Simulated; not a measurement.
# TiSeS (model structure) sheet: optical absorption, part 2 of 2

Aim: how much light one layer of TiSeS (model structure) absorbs, and at which energies. The structure is a model built here, which may or may not match a known phase.

DFT, PBE, plane-wave PAW, default files, scalar-relativistic, independent-particle optical response without local fields.

So far: Starting point; Relaxation.

## (3) Ground state and bands

First the ground state: is it a metal or has it a gap?

This step: DFT, PBE, plane-wave PAW, default files, scalar-relativistic, ground state.

The input, input.yaml:

```yaml
crystal:
  lattice:
    - [3.4206877955, 8.5e-09, 0.0]
    - [5.1310316858, 2.9624025421, 0.0]
    - [0.0, 0.0, 30.0407596983]
  atoms:
    - { symbol: Se, position: [0.0, 0.3333333333, 0.3699058009] }
    - { symbol: Ti, position: [0.0, 0.0, 0.3131807234] }
    - { symbol: S, position: [0.0, 0.3333333333, 0.2661505809] }
  periodic: [true, true, false]
kpoints:
  mp_grid: { grid: [15, 15, 1] }
  band_path:
    path:
      - [0.0, 0.0, 0.0]
      - [0.0, -0.5, 0.0]
      - [0.33333333, 0.0, 0.0]
      - [0.0, 0.0, 0.0]
    npoints: 20
scf:
  occupations: { method: fermi_dirac, width: 0.05 }
  n_extra_bands: 7
hamiltonian:
  xc: pbe
  pseudopotentials: { kind: paw }
output:
  forces: true
  stress: true
  populations: true
  write_bands: true
  write_density: true
  write_potential: true
  elf: true
  volumetric_format: npy
```

On the command line:

```
dft run input.yaml --threads 4 --pin off --max-ram 8192MiB --backend cpu --events-out ev --progress --plain --runs-dir out
```

Numbers of over 12 decimals in the logs are rounded to 6 here.

Log:

```text
[...]
Crystal: 3 atoms, lattice volume = 304.417 Å³
Basis set: ecut = 420 eV, 5921 PW (Γ), exchange–correlation on 48×80×432 points (8 copies of the dense FFT grid, shifted against one another)
Bands: 24, of which v1, the nominal top of the filled ones, is band 17 counted from 1 (16 counted from 0)
Symmetry: 6 space group operations
[...]
k-points: 27 of 225 (time reversal used)
[...]
SCF iter   1: F=—  HF=-8874.114803 eV  |F-HF|=—  |Δ(HF+E_count)|=         —  Δρ=3.89e-3  dr2=4.71e-1  ethr=1.77e-3  ⟨swp⟩=12.7  Hψ=4615  notcnv=0  defer=17
[...]
SCF iter   9: F=-8874.079655 eV  HF=-8874.079655 eV  |F-HF|=3.79e-8  |Δ(HF+E_count)|=   1.56e-7  Δρ=2.25e-6  dr2=1.34e-8  ethr=2.94e-10  ⟨swp⟩=26.1  Hψ=6368  notcnv=0
SCF 1 converged in 9 iterations: F = -8874.079655 eV  dr2 = 1.34e-8
[...]
NSCF: frozen V_eff on 61 k-points
WARN: The input density's exchange-correlation potential varies sharply where the density is thin. Do not read a vacuum level from v_tot or v_xc, or from such a field of the output density. On a cell that repeats whose density bears no net charge and no dipole along the vacuum's axis use v_es (v_loc + v_h of the components); under efield.dipole_correction with no amplitude use v_es + v_field, which holds any external [...]
SCF converged after 9 iterations
Free energy (F): -8874.079655 eV
[...]
Internal energy: -8874.079377 eV  (E = F + TS)
E sigma→0 (E₀):  -8874.079516 eV
Entropy (-TS):   -0.000278 eV (-0.093 meV/atom)
Fermi energy:    -6.002912 eV
[...]
--- Forces (eV/Å), atoms counted from 1 ---
  atom   1  Se     0.00000000     0.00000000    -0.01456232
  atom   2  Ti     0.00000000     0.00000000     0.01781009
  atom   3  S      0.00000000     0.00000000    -0.00328991
  max |Σ_I F_I| component: 4.21e-5 eV/Å
--- 2D stress c σ (N/m, compression-positive) ---
       -0.031082      -0.000000      -0.000000
       -0.000000      -0.031082       0.000000
        0.000000       0.000000       0.000000
  P = ½ c Tr σ = -0.0311 N/m
--- Band table (eV; the first three rows and the last of 27) ---
  k-point 0: bands = [... 13 lower, -7.8007, -6.9990, -6.2631, -6.2631, -4.6370, -3.1968, -3.1968, -2.9713, ... 3 higher]
  k-point 1: bands = [... 13 lower, -7.7912, -7.0237, -6.3395, -6.3238, -4.6875, -3.3211, -3.1284, -3.0947, ... 3 higher]
  k-point 2: bands = [... 13 lower, -7.7748, -7.2138, -6.5090, -6.4657, -4.8575, -3.5721, -3.2296, -3.2193, ... 3 higher]
  k-point 26: bands = [... 13 lower, -9.3131, -8.8921, -8.3938, -6.8879, -5.1492, -4.2048, -3.1044, -2.9095, ... 3 higher]
  the weakly bound empty levels are not read free of the cell's end (no_gap_told)
--- Löwdin populations: 3 sites ---
  site symbol       q [e]
     0     Se     16.2595
     1     Ti     11.2488
     2      S      6.3243
  spilling = 0.004923 (of n_electrons = 34.000000)
```

Elapsed: 9.3 s, on 4 threads of Intel Xeon Platinum 8375C at 2.90GHz (Ice Lake), shared host; peak memory 0.82 GiB; 36 s of CPU time.

Read-outs, printed or worked out from the files:

* free energy: -8874.0797 eV
* Fermi energy: -6.003 eV
* gap by band count: 0.5703 eV
* electrons: 34
* symmetry operations: 6
* gap on the path: 0.5703 eV
* least direct gap on the path: 0.9450 eV

There is a gap, 0.57 eV on the path, so no carriers' term is needed. The cell is left with forces up to 0.02 eV/Å after its relaxation.

The electronic bands at the labelled points (eV, zero at the Fermi level; v1 is the highest filled band, c1 the lowest empty one):

```csv
point,v4,v3,v2,v1,c1,c2,c3,c4
Γ,-1.80,-1.00,-0.26,-0.26,1.37,2.81,2.81,3.03
M,-3.06,-2.11,-0.80,-0.62,0.33,2.07,2.38,3.48
K,-3.31,-2.89,-2.39,-0.89,0.85,1.80,2.90,3.09
Γ,-1.80,-1.00,-0.26,-0.26,1.37,2.81,2.81,3.03
```

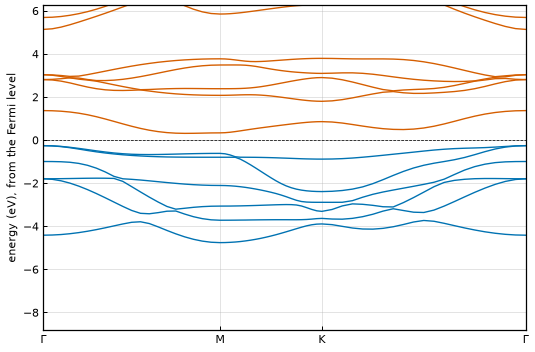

Electronic bands along the path; lines of filled and empty bands in two colours.

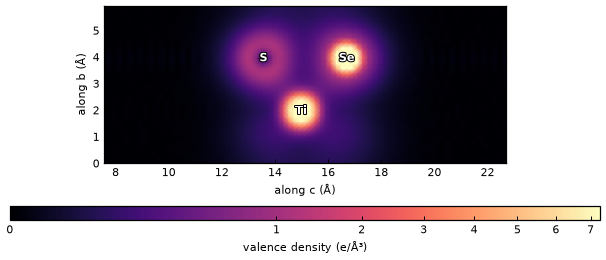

Valence density in the cb plane at fractional x = 1.000, with atoms of Se and Ti and S within 0.2 Å of it. It is the smooth field of the valence electrons, not physical close to the nuclei. The map starts off the cell's origin, so that atoms lie inside it. The colour scale is stretched toward low values. The far vacuum is left out of the map.

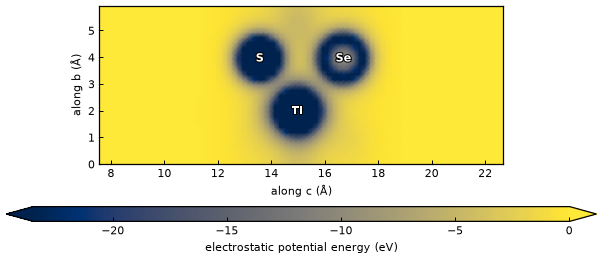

Electrostatic potential energy in the cb plane at fractional x = 1.000, with atoms of Se and Ti and S within 0.2 Å of it. With pseudopotentials it is smooth inside the atoms' cores, unlike the true potential. The map starts off the cell's origin, so that atoms lie inside it. The far vacuum is left out of the map.

## (4) Spectrum

With the density converged, the vertical transitions are summed over the zone.

This step: DFT, PBE, plane-wave PAW, default files, scalar-relativistic, independent-particle optical response without local fields.

input.yaml, the sections that differ from step 3:

```yaml
kpoints:
  mp_grid: { grid: [15, 15, 1] }
scf:
  occupations: { method: fixed }
output:
  optics:
    e_range: [0, 12]
    de: 0.05
    sigma: 0.1
    nscf_kmesh: { grid: [27, 27, 1] }
    bands: { spectra_wanted_up_to: 12 }
# crystal, hamiltonian: as in step 3
```

Log:

```text
[...]
Crystal: 3 atoms, lattice volume = 304.417 Å³
Basis set: ecut = 420 eV, 5921 PW (Γ)
Bands: 21, of which v1, the nominal top of the filled ones, is band 17 counted from 1 (16 counted from 0)
Symmetry: 6 space group operations
[...]
k-points: 27 of 225 (time reversal used)
[...]
SCF iter   1: F=—  HF=-8874.116043 eV  |F-HF|=—  |Δ(HF+E_count)|=         —  Δρ=3.91e-3  dr2=4.74e-1  ethr=1.77e-3  ⟨swp⟩=6.4  Hψ=2792  notcnv=0  defer=42
[...]
SCF iter  14: F=-8874.079645 eV  HF=-8874.079645 eV  |F-HF|=4.37e-11  |Δ(HF+E_count)|=  2.36e-11  Δρ=3.34e-8  dr2=8.07e-12  ethr=1.00e-12  ⟨swp⟩=1.7  Hψ=1355  notcnv=0
SCF 1 converged in 14 iterations: F = -8874.079645 eV  dr2 = 8.07e-12
[...]
output.optics: what the bands over the 51 summed would add to eps1, eps2 and the energy-loss function is held between a lower and an upper bound (7 Lanczos steps). eps1, eps2 and their loss function (loss_summed_bands) are given on every row as the summed bands alone make them. Along an axis, on a row where the two bounds hold the loss function to about 1 % of the greater of itself and 0.5 % of |1/eps|, its cell (loss_completed) is given, with the completed eps1 and eps2 that it is formed of (a cell that is left empty reads nan in the table and null in the record). The two bounds hold it so along every axis on all 241 rows up to 12.000 eV. [rest of the remark cut]
SCF converged after 14 iterations
Free energy (F): -8874.079645 eV
[...]
Internal energy: -8874.079645 eV  (E = F + TS)
E sigma→0 (E₀):  -8874.079645 eV
Fermi energy:    -6.262922 eV
[...]
--- Band table (eV; the first three rows and the last of 27) ---
  k-point 0: bands = [... 13 lower, -7.8007, -6.9989, -6.2629, -6.2629, -4.6369, -3.1967, -3.1967, -2.9712]
  k-point 1: bands = [... 13 lower, -7.7912, -7.0235, -6.3393, -6.3237, -4.6874, -3.3210, -3.1283, -3.0946]
  k-point 2: bands = [... 13 lower, -7.7748, -7.2137, -6.5088, -6.4655, -4.8574, -3.5720, -3.2295, -3.2192]
  k-point 26: bands = [... 13 lower, -9.3128, -8.8920, -8.3937, -6.8878, -5.1492, -4.2048, -3.1043, -2.9094]
```

It took 56 s on 4 threads; peak memory 1.9 GiB; 3.6 min of CPU time.

This step gave:

| Item | Value |
| --- | --- |
| static polarisability along x | 8.281 Å |
| onset (0.5 % absorbance, or the direct gap if higher) | 0.9456 eV |
| strongest absorbance peak | 3.633 eV |
| peak absorbance | 18.24 % |
| least direct gap on the mesh | 0.9456 eV |
| bands summed | 51 |
| spectra valid up to | 15.94 eV |
| program's estimate of the k-sum error in Im epsilon | 0.86 % |
| electrons in the f-sum | 17.62 |

The absorbance of the free sheet, E ∥ x or y has structure finer than the step of the table below, so its rows give means over 1 eV, whole bins alone (the curve runs from 0 to 12 eV). Peaks (eV: height): 1.1: 9.44, 3.0: 17.7, 3.6: 18.2, 4.5: 15.3, 5.5: 14.7, 9.2: 16.4, 11.7: 11.9.

Table of absorbance of the free sheet, E ∥ x or y by photon energy; means over each step:

```csv
photon energy (eV),"absorbance of the free sheet, E ∥ x or y (%)"
1,3.91
2,1.68
3,12.5
4,15.0
5,10.5
6,6.00
7,3.99
8,6.25
9,12.5
10,13.0
11,10.3
```

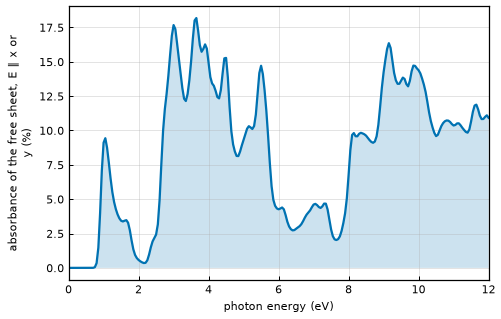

Absorbance of the free sheet, E ∥ x or y, plotted against photon energy.

The Im polarisability per area, E ∥ x or y has structure finer than the step of the table below, so its rows give means over 0.5 eV, whole bins alone (the curve runs from 0 to 12 eV). Peaks (eV: height): 1.00: 15.8, 3.00: 11.4, 3.60: 9.70, 5.50: 4.97, 9.15: 3.39.

Table of Im polarisability per area, E ∥ x or y by photon energy; means over each step:

```csv
photon energy (eV),"Im polarisability per area, E ∥ x or y (Å)"
0.5,0.00631
1.0,9.26
1.5,4.22
2.0,0.741
2.5,2.66
3.0,9.53
3.5,8.03
4.0,6.84
4.5,5.06
5.0,3.21
5.5,3.94
6.0,1.28
6.5,0.753
7.0,1.01
7.5,0.696
8.0,1.38
8.5,1.95
9.0,2.74
9.5,2.64
10.0,2.57
10.5,1.74
11.0,1.69
11.5,1.66
```

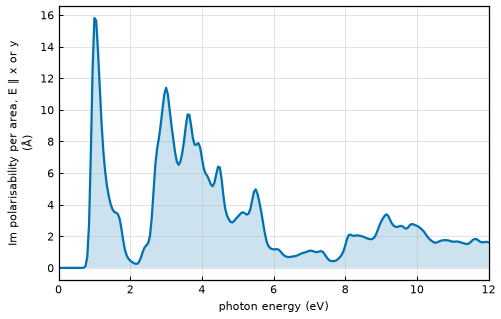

Im polarisability per area, E ∥ x or y, plotted against photon energy.

The Re polarisability per area, E ∥ x or y by photon energy:

```csv
photon energy (eV),"Re polarisability per area, E ∥ x or y (Å)"
0,8.28
1,11.7
2,3.80
3,4.96
4,-1.77
5,-0.868
6,-1.97
7,-0.203
8,1.65
9,1.04
10,-0.910
11,-0.887
12,-1.22
```

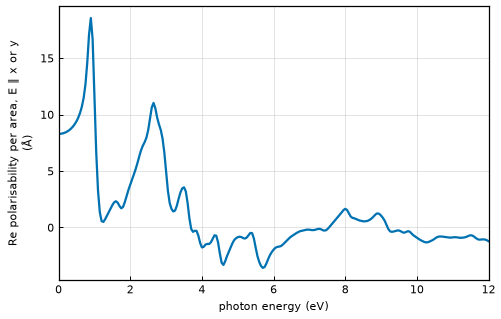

Re polarisability per area, E ∥ x or y against photon energy.

## (5) Static response with local fields

Perturbation theory gives the static response with local fields and the functional's kernel, and it needs no empty bands.

This step: DFT, PBE, plane-wave PAW, default files, scalar-relativistic, static field response by perturbation theory with local fields.

input.yaml: that of step 4 with these lines changed.

```diff
@@ -17,8 +17,2 @@
   pseudopotentials: { kind: paw }
-output:
-  optics:
-    e_range: [0, 12]
-    de: 0.05
-    sigma: 0.1
-    nscf_kmesh: { grid: [27, 27, 1] }
-    bands: { spectra_wanted_up_to: 12 }
+dielectric: {}
```

Log:

```text
[...]
Crystal: 3 atoms, lattice volume = 304.417 Å³
Basis set: ecut = 420 eV, 5921 PW (Γ), exchange–correlation on 80×80×432 points (8 copies of the dense FFT grid, shifted against one another)
Bands: 21, of which v1, the nominal top of the filled ones, is band 17 counted from 1 (16 counted from 0)
Symmetry: 6 space group operations
k-points: 64 of 225 (irreducible under 2 space group operations, time reversal used)
[...]
SCF iter   1: F=—  HF=-8874.115757 eV  |F-HF|=—  |Δ(HF+E_count)|=         —  Δρ=3.90e-3  dr2=4.72e-1  ethr=1.77e-3  ⟨swp⟩=6.4  Hψ=6664  notcnv=0  defer=98
[...]
SCF iter  12: F=-8874.079620 eV  HF=-8874.079620 eV  |F-HF|=4.18e-11  |Δ(HF+E_count)|=  3.13e-10  Δρ=3.53e-8  dr2=1.92e-11  ethr=1.00e-12  ⟨swp⟩=8.9  Hψ=5635  notcnv=0
SCF 1 converged in 12 iterations: F = -8874.079620 eV  dr2 = 1.92e-11
[...]
DFPT response loops at Γ: preconditioner auto → none (the input reference at scf.mixing.eps_inf says where Resta's filter doesn't serve); β = 0.50; Broyden in place of MSR1
── the response to a field inside a basis, on 16×16×1 k-points: an SCF that follows is theirs, and a resumed run solves both again ──
Bands: 18, of which v1, the nominal top of the filled ones, is band 17 counted from 1 (16 counted from 0)
k-points: 72 of 256 (irreducible under 2 space group operations, time reversal used)
[...]
Eigensolver: Dense (72 Hₖ)
SCF iter   1: F=—  HF=-8874.073429 eV  |F-HF|=—  |Δ(HF+E_count)|=         —  Δρ=5.56e-5  dr2=1.99e-6  ethr=1.00e-1
[...]
SCF iter   4: F=-8874.073432 eV  HF=-8874.073432 eV  |F-HF|=1.75e-8  |Δ(HF+E_count)|=   2.34e-7  Δρ=3.71e-6  dr2=2.82e-8  ethr=2.48e-9
SCF 1 converged in 4 iterations: F = -8874.073432 eV  dr2 = 2.82e-8
[...]
SCF converged after 12 iterations
Free energy (F): -8874.079620 eV
[...]
Internal energy: -8874.079620 eV  (E = F + TS)
E sigma→0 (E₀):  -8874.079620 eV
Fermi energy:    -6.262979 eV
[...]
--- Band table (eV; the first three rows and the last of 64) ---
  k-point 0: bands = [... 13 lower, -7.8007, -6.9989, -6.2630, -6.2630, -4.6370, -3.1967, -3.1967, -2.9713]
  k-point 1: bands = [... 13 lower, -7.7913, -7.0236, -6.3394, -6.3238, -4.6875, -3.3211, -3.1283, -3.0947]
  k-point 2: bands = [... 13 lower, -7.7749, -7.2137, -6.5089, -6.4656, -4.8575, -3.5721, -3.2296, -3.2192]
  k-point 63: bands = [... 13 lower, -9.1007, -8.3968, -7.7781, -6.7156, -5.4795, -3.7894, -3.6556, -2.9865]
--- Dielectric response (ions clamped): 3 representative field directions + reference, inside a basis on a mesh of 256 k-points (Σ response iterations 21) ---
  ε∞ (high-frequency dielectric tensor):
        4.299254     0.000000     0.000000
        0.000000     4.299254    -0.000000
        0.000000    -0.000000     1.175142
  α∞ (the layer's polarisability for a field applied outside it; Å, Gaussian; ε∞ is over the cell's 30.041 Å):
        7.887089     0.000000     0.000000
        0.000000     7.887089    -0.000000
        0.000000    -0.000000     0.418689
  Born effective charges Z* (e; rows j = field, columns β = displacement):
    site 0:
        -1.81484   -0.00000   -0.00000
        -0.00000   -1.81484    0.00000
        -0.00000    0.00000   -0.05650
    site 1:
         4.28003    0.00000    0.00000
         0.00000    4.28003   -0.00000
         0.00000   -0.00000    0.22534
    site 2:
        -2.46520    0.00000   -0.00000
        -0.00000   -2.46520    0.00000
        -0.00000    0.00000   -0.16884
  Z* charge neutrality: 1.212e-3 e pre-enforcement
  solved inside a basis spanned on kpoints, on 16×16×1 k-points, its susceptibility summed on 20×16×1: ε∞ is read to err by 1.8e-2, Z* by 3.1e-2 e (field_mesh: kpoints solves on kpoints); Z* is corrected for what the basis lacks
```

It took 88 s on 4 threads; peak memory 2.4 GiB.

This step gave:

| Item | Value |
| --- | --- |
| static polarisability along x | 7.887 Å |

Polarisability per area with local fields (Å):

```
7.89 0.00 0.00
0.00 7.89 0.00
0.00 0.00 0.42
```

Diagonal elements. Born, by row:

```csv
atom,Z*xx (e),Z*yy (e),Z*zz (e)
Se1,-1.815,-1.815,-0.057
Ti2,4.28,4.28,0.225
S3,-2.465,-2.465,-0.169
```

The principal values of the polarisability per area with local fields are 0.42, 7.89 and 7.89 Å.

## (6) Results

```json
{
 "gap on the path": "0.570 eV",
 "least direct gap on the path": "0.945 eV",
 "static polarisability along x": "8.28 Å",
 "onset (0.5 % absorbance, or the direct gap if higher)": "0.946 eV",
 "strongest absorbance peak": "3.63 eV",
 "peak absorbance": "18.2 %",
 "static polarisability along x (static response with local fields)": "7.89 Å"
}
```

At this level (PBE, independent particles) the TiSeS sheet has a static in-plane polarisability of 8.28 Å (7.89 Å with local fields) and absorbs 0.6 % of green light at normal incidence. The gap is indirect (0.57 eV), so absorption without phonons can begin only at the direct gap of 0.94 eV. Lines 0.1 eV wide carry a tail of absorption under the direct gap, past the threshold already at 0.81 eV. In the base run the highest peak of the absorbance is 18.2 % of normally incident light, at 3.63 eV (E ∥ x, up to 12 eV). With local fields and the functional's kernel the static response is 7.89 against 8.28 for independent particles (-5 %). In the base spectrum excitons and phonon-assisted transitions are missing, and so are local fields; PBE gaps are as a rule too small, which pulls the onset down and the polarisability up. In the base run ε includes the program's bounded estimate of what the bands above those summed add. In the base run the cell is 30.0 Å high, and the in-plane polarisability is (ε − 1) times that height over 4π; a run in another cell uses its own height. Besides steps told in other documents, this task had 1 step that ran out of time; those not told in a step above aren't shown.

[Logs are printed without paths, hosts, clocks, repeated set-up lines and the standing remarks that a program may print on its own settings, such as how far it seeks lower states.]

[Hosts, paths, dates, database ids (printed as entryN), source tags and the programs' standing remarks are cut or masked in the printed files.]
